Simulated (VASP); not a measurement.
# AgI: electron bands

AgI, cubic, space group F4̄3m (No. 216), a = 6.473 Å. The plot shows bands calculated in VASP with the LDA functional and spin–orbit coupling (a plane-wave cutoff of 350 eV and 6 × 6 × 6 k-points). Dots are the computed points. Zero is the top of the valence band.

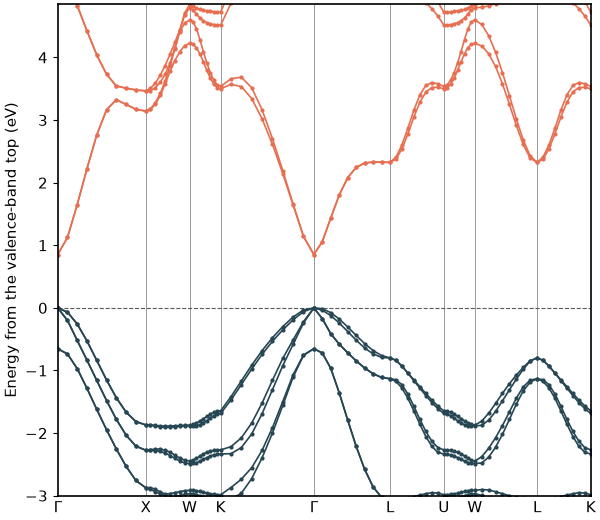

## Read from the plot

1. Where on the path is the highest filled state?
2. Where is the bottom of the conduction band?
3. Is the gap on this path direct, and how large is it?

## Answers

1. At Γ.
2. At Γ.
3. Direct, 0.85 eV.

Gaps from LDA tend to fall short of measured ones, often by a third or more.

Run time: 71 s on 4 MPI ranks of AMD EPYC 7R43 (Zen 3), shared host (VASP, SCF and bands, LDA, spin-orbit, AgI, 2 atoms, k-mesh 6×6×6, cutoff 350 eV).
